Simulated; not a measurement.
V: single-point calculation

System: V (1 atom in the cell).
Method: DFT, RPBE, plane waves, PAW, no spin polarisation.

The structure derives from an entry of the Crystallography Open Database. Figures and captions count atoms from 1; the log counts them from 0 in places.

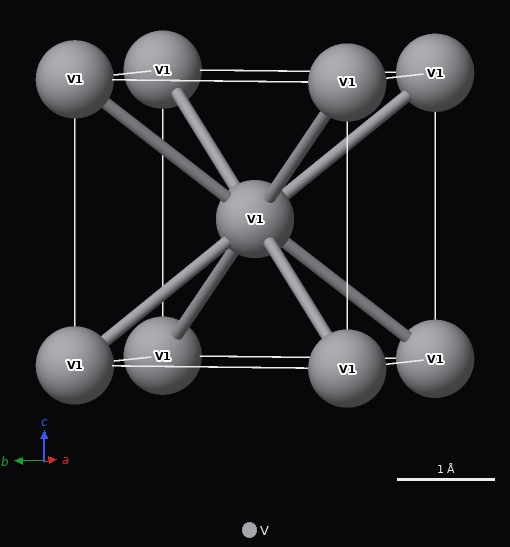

The structure (ball-and-stick view of the cell 2 times as large as that of the calculation, set on its symmetry axes, seen at an oblique angle; atoms are numbered from 1 in the order of the input). An atom can appear more than once, as a periodic image.

### The input
```yaml
crystal:
  lattice:
    - [-1.47993597921, 1.47993597921, 1.47993597921]
    - [1.47993597921, -1.47993597921, 1.47993597921]
    - [1.47993597921, 1.47993597921, -1.47993597921]
  atoms:
    - { symbol: V, position: [0.0, 0.0, 0.0] }
kpoints:
  mp_grid: { grid: [18, 18, 18] }
scf:
  occupations: { method: fermi_dirac, width: 0.1 }
  eigensolver: { kind: davidson }
hamiltonian:
  xc: rpbe
  pseudopotentials: { kind: paw }
output:
  forces: true
  stress: true
  eigenvalues: true
  eigenstates:
    nscf_kmesh: { grid: [24, 24, 24] }
    de_dk: true
    e_range: [-14, 14]
  optics:
    e_range: [0, 30]
    de: 0.2
    sigma: 0.2
    bands: { spectra_wanted_up_to: 30 }
    nscf_kmesh: { grid: [24, 24, 24] }
    drude_damping: 0.2
checkpoint:
  write: ck
  write_wavefunctions: false
```

Command:
```bash
dft run input.yaml --threads 2 --pin off --max-ram 6144MiB --backend cpu --events-out ev --progress --plain --runs-dir out
```

### Output
```
Engine: dft, aarch64-unknown-linux-gnu
Pseudopotentials: kind: paw
Pseudopotential: V, paw, valence charge 13, recommended cutoff 420 eV (normal), V.paw
Functional definition: RPBE
  parameter kappa = 0.804
  parameter beta = 0.06672455060314922
  exchange = rpbe_x(kappa = kappa, mu = beta*pi^2/3)
  correlation = pbe_c(beta = beta)
Crystal: 1 atoms, lattice volume = 12.965 Å³
Basis set: ecut = 420 eV, 249 PW (Γ), exchange–correlation on 36×36×36 points (8 copies of the dense FFT grid, shifted against one another)
Bands: 11, of which v1, the nominal top of the filled ones, is band 7 counted from 1 (6 counted from 0)
Symmetry: 48 space group operations
Space group: Im-3m (ITA 229), of the structure as read, at distance tolerance 2.3e-5 Å
k-points: 195 of 5832
Non-local potential: V, projectors of the file, l = 0: 3, l = 1: 2, l = 2: 3, l = 3: 1
PAW form: soft (Blöchl's): semilocal exchange-correlation on the pseudo side does not see the compensation charge
PAW frozen core: V, regenerated for the run's functional, and the local potential with it (the file was generated under x = pbe(κ = 0.804, μ = 0.2195149727645171), c = pbe(β = 0.06672455060314922))
PAW one-centre angular grid: V, 590 points (default); XC on 64 Gauss nodes
Initial density: superposition of atomic densities (neutral atoms: chi_scale 0, normalization atom), corrected by the library's trained network
Initial wavefunctions: pseudopotential atomic-orbital guess
Functional: x = rpbe, c = pbe(β = 0.06672455060314922)
SCF iter   1: F=—  HF=-2916.823253 eV  |F-HF|=—  |Δ(HF+E_count)|=         —  Δρ=5.81e-3  dr2=1.52e-3  ethr=1.77e-3  ⟨swp⟩=5.4  Hψ=8222  notcnv=0
preconditioner: auto → none  [metal: Δε(μ)=0.016 eV  Ē_g=7.007 eV  σ=0.100 eV  W_gap=0.04  n_scr=0 (ndim 8)  ℏωp=23.1 eV  f_vac=0.000  D(μ)=1.66/eV (n_scr^D=18)]
SCF iter   2: F=—  HF=-2916.823453 eV  |F-HF|=—  |Δ(HF+E_count)|=   1.99e-4  Δρ=2.81e-3  dr2=3.33e-4  ethr=1.17e-5  ⟨swp⟩=3.0  Hψ=4081  notcnv=0  defer=1
SCF iter   3: F=—  HF=-2916.823544 eV  |F-HF|=—  |Δ(HF+E_count)|=   9.17e-5  Δρ=1.36e-3  dr2=1.36e-4  ethr=2.56e-6  ⟨swp⟩=3.0  Hψ=3860  notcnv=0  defer=1
iter 4 solved again at ethr=2.09e-9 eV; its pass at ethr=1.04e-6 eV (dr2=2.71e-7 eV) is discarded
SCF iter   4: F=—  HF=-2916.823522 eV  |F-HF|=—  |Δ(HF+E_count)|=   2.22e-5  Δρ=3.54e-5  dr2=1.13e-7  ethr=2.09e-9  ⟨swp⟩=4.0  Hψ=9432  notcnv=0
eigensolver tolerance schedule: the retry pair's looser diagonalisation over-reported the residual by 1.40 of it (diagonalisation noise at 1.41 of the residual, at the tolerance the schedule requests for it); recorded, not acted on — ethr = c·dr2/N_el stays at c = 1.0e-1
SCF iter   5: F=—  HF=-2916.823520 eV  |F-HF|=—  |Δ(HF+E_count)|=   1.60e-6  Δρ=4.91e-6  dr2=5.86e-10  ethr=8.69e-10  ⟨swp⟩=2.7  Hψ=3691  notcnv=0
SCF iter   6: F=-2916.823520 eV  HF=-2916.823520 eV  |F-HF|=9.09e-13  |Δ(HF+E_count)|=  2.61e-10  Δρ=3.42e-7  dr2=7.25e-12  ethr=4.51e-12  ⟨swp⟩=3.6  Hψ=4948  notcnv=0
SCF 1 converged in 6 iterations: F = -2916.823520 eV  dr2 = 7.25e-12
  Residual-converged pass: ⟨swp⟩=4.0  Hψ=5312  notcnv=0  max |occ|·‖R‖ = 1.0e-8 eV (tolerance 1.0e-8 eV)  dr2=7.71e-12  dr2_onsite=8.94e-12  max |Δocc| = 3.7e-9
  greatest PAW one-centre occupation: 1.000 electrons in one spin orbital (limit 2), on the V atom at site 0 (counted from 0), in its partial waves of l = 0
```

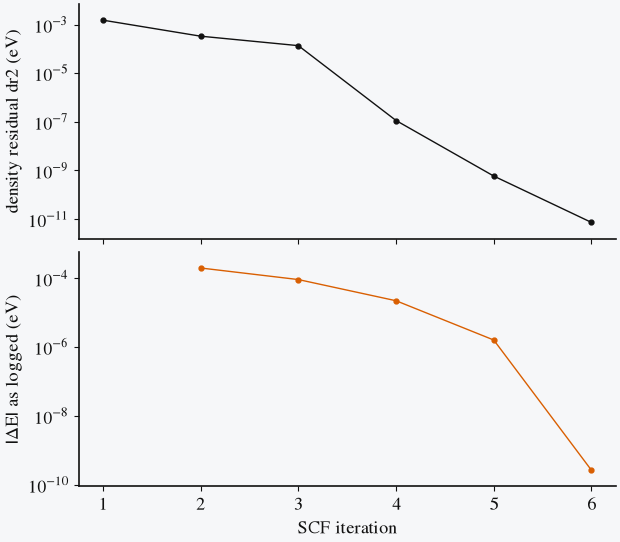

Convergence of the self-consistent field: density residual dr2 and size of the energy change against the SCF iteration. The residual falls at every step.

```
NSCF: frozen V_eff on 413 k-points
Optics k sum: 0 of 413 k-points
Optics k sum: 21 of 413 k-points
Optics k sum: 42 of 413 k-points
Optics k sum: 62 of 413 k-points
Optics k sum: 83 of 413 k-points
Optics k sum: 104 of 413 k-points
Optics k sum: 124 of 413 k-points
Optics k sum: 145 of 413 k-points
Optics k sum: 166 of 413 k-points
Optics k sum: 186 of 413 k-points
Optics k sum: 207 of 413 k-points
Optics k sum: 228 of 413 k-points
Optics k sum: 248 of 413 k-points
Optics k sum: 269 of 413 k-points
Optics k sum: 290 of 413 k-points
Optics k sum: 310 of 413 k-points
Optics k sum: 331 of 413 k-points
Optics k sum: 352 of 413 k-points
Optics k sum: 372 of 413 k-points
Optics k sum: 393 of 413 k-points
Optics k sum: 413 of 413 k-points
Optics k sum: 0 of 413 k-points
Optics k sum: 21 of 413 k-points
Optics k sum: 42 of 413 k-points
Optics k sum: 62 of 413 k-points
Optics k sum: 83 of 413 k-points
Optics k sum: 104 of 413 k-points
Optics k sum: 124 of 413 k-points
Optics k sum: 145 of 413 k-points
Optics k sum: 166 of 413 k-points
Optics k sum: 186 of 413 k-points
Optics k sum: 207 of 413 k-points
Optics k sum: 228 of 413 k-points
Optics k sum: 248 of 413 k-points
Optics k sum: 269 of 413 k-points
Optics k sum: 290 of 413 k-points
Optics k sum: 310 of 413 k-points
Optics k sum: 331 of 413 k-points
Optics k sum: 352 of 413 k-points
Optics k sum: 372 of 413 k-points
Optics k sum: 393 of 413 k-points
Optics k sum: 413 of 413 k-points
Optics k sum: 0 of 413 k-points
Optics k sum: 21 of 413 k-points
Optics k sum: 42 of 413 k-points
Optics k sum: 62 of 413 k-points
Optics k sum: 83 of 413 k-points
Optics k sum: 104 of 413 k-points
Optics k sum: 124 of 413 k-points
Optics k sum: 145 of 413 k-points
Optics k sum: 166 of 413 k-points
Optics k sum: 186 of 413 k-points
Optics k sum: 207 of 413 k-points
Optics k sum: 228 of 413 k-points
Optics k sum: 248 of 413 k-points
Optics k sum: 269 of 413 k-points
Optics k sum: 290 of 413 k-points
Optics k sum: 310 of 413 k-points
Optics k sum: 331 of 413 k-points
Optics k sum: 352 of 413 k-points
Optics k sum: 372 of 413 k-points
Optics k sum: 393 of 413 k-points
Optics k sum: 413 of 413 k-points
NSCF: frozen V_eff on 413 k-points
output.optics: what the bands over the 22 summed would add to eps1, eps2 and the energy-loss function is held between a lower and an upper bound (5 Lanczos steps). eps1, eps2 and their loss function (loss_summed_bands) are given on every row as the summed bands alone make them. Along an axis, on a row where the two bounds hold the loss function to about 1 % of the greater of itself and 0.5 % of |1/eps|, its cell (loss_completed) is given, with the completed eps1 and eps2 that it is formed of (a cell that is left empty reads nan in the table and null in the record). The two bounds hold it so along every axis on all 150 rows up to 30.000 eV. The run works to bound the rows up to 30.000 eV and no higher ones: a peak of the loss function over that energy may be left empty with no warning. To have the run work for it, set output.optics.bands.spectra_wanted_up_to to a higher energy. perfect_screening_sum, loss_f_sum_n_eff and, beside carriers, perfect_screening_limit are those of loss_summed_bands: over the bounded function the two sums would run over rows that are not all bounded, and lack what the bands left out lay past the top of the energy grid. Bounded is said of the bands left out alone, which are those that the basis at basis.ecutwfc holds: it says nothing of that cutoff, of the k-point mesh, of what the sum inside its cells errs by (eps2_relative_error), of the factors of all_electron_strengths, nor of how far the SCF is converged. The bands left out are taken at the k-points, and what their mean over the points' cells stands off that by is in neither bound: the run's estimate of it, which the test of a row counts in, is 0.03 % of |eps| at the most among the values given; where the mean stood off by over 0.5 % the points' spread read 0.1 to 3 times that
SCF converged after 6 iterations
Free energy (F): -2916.823520 eV
Harris-Foulkes:  -2916.823520 eV  (|F-HF|=9.09e-13)
Internal energy: -2916.769290 eV  (E = F + TS)
E sigma→0 (E₀):  -2916.796405 eV
Entropy (-TS):   -0.054231 eV (-54.231 meV/atom)
Fermi energy:    17.409894 eV
--- Per-component energies (eV) ---
  E_band       = -133.640407
  E_kinetic    = 337.693699
  E_local      = -865.805323  (includes V_loc(G=0)·N_el)
  E_nonlocal   = -46.546163
  E_hartree    = 402.361944
  E_xc         = -131.097832
  E_vxc        = -165.977608  (∫ρ·V_xc dr)
  E_paw        = -1117.276156  (= ΣΔE_a)
  E_vpaw       = -197.729290  (= ΣTr[D̂ρ^β])
  E_aug_tail   = 0.000298  (compensation charges beyond the density's cutoff)
  E_ewald      = -1496.047904
  E_core_change = -0.051851  (= ΣΔE_core)
  E_smearing   = -0.054231  (= −TS)
  E_closure    = 0.000000  (closes the sum)
  Σ components = -2916.823520   (vs F -2916.823520, Δ=0.00e0)
--- Forces (eV/Å), atoms counted from 1 ---
  atom   1  V     -0.00000000     0.00000000     0.00000000
  max |Σ_I F_I| component: 7.70e-34 eV/Å
--- Stress (GPa, compression-positive) ---
       12.102791      -0.000000       0.000000
        0.000000      12.102791       0.000000
        0.000000      -0.000000      12.102791
  P = ⅓ Tr σ = 12.1028 GPa (121.028 kbar)
--- Band table (eV; the first three rows and the last of 195) ---
  k-point 0: bands = ["-46.3952", "-19.5608", "-19.5608", "-19.5608", "10.7016", "17.8197", "17.8197", "17.8197", "19.9364", "19.9364", "38.2001"]
  k-point 1: bands = ["-46.3884", "-19.5928", "-19.5705", "-19.5611", "10.8308", "17.7631", "17.8080", "17.9137", "19.8697", "19.9401", "37.9809"]
  k-point 2: bands = ["-46.3689", "-19.6844", "-19.5983", "-19.5618", "11.2074", "17.6032", "17.7548", "18.1897", "19.7158", "19.9533", "37.3274"]
  k-point 194: bands = ["-46.0113", "-20.2475", "-20.2475", "-20.2475", "14.2166", "14.2166", "21.3082", "21.3082", "21.3082", "27.9704", "27.9704"]
--- Fermi surface from the table of eigenstates, both spin states counted (twice the sheets' area in a run without spin) ---
  How far the three rows differ hints at the mesh's error and does not bound it.
  reading                E - E_F (eV)   area (Å⁻²)  resistivity times mean free path along x, y, z (Ω·m²), under one mean free path over the surface
  by tetrahedra               -0.0238       90.925  3.3623e-16  3.3623e-16  3.3623e-16
  by the states' slopes       -0.0191       87.890  3.4784e-16  3.4784e-16  3.4784e-16
  on every second point       -0.0223       97.177  3.1460e-16  3.1460e-16  3.1460e-16
```

### Results in brief

- outcome: converged
- space group (tolerance 0.01 Å): Im-3m (229)
- electrons treated: 13
- free energy: −2916.8235 eV
- Fermi energy: 17.410 eV
- pressure: 12.10 GPa
- largest force (length of the vector): under 0.001 eV/Å
- hardware: 2 threads of Arm Neoverse V1, 24 GiB of memory available, shared host
- wall time: 22 s (CPU time 41 s)
- peak memory: 0.91 GiB

Settings chosen away from the usual ones: hamiltonian.xc = "rpbe", scf.eigensolver.kind = "davidson". Warnings of the run: the optical spectrum is taken on partly filled bands. The run has no spin polarisation, so a magnetic state may lie lower. The cell is under a pressure of 12.1 GPa at this level, so it is not at its equilibrium volume.
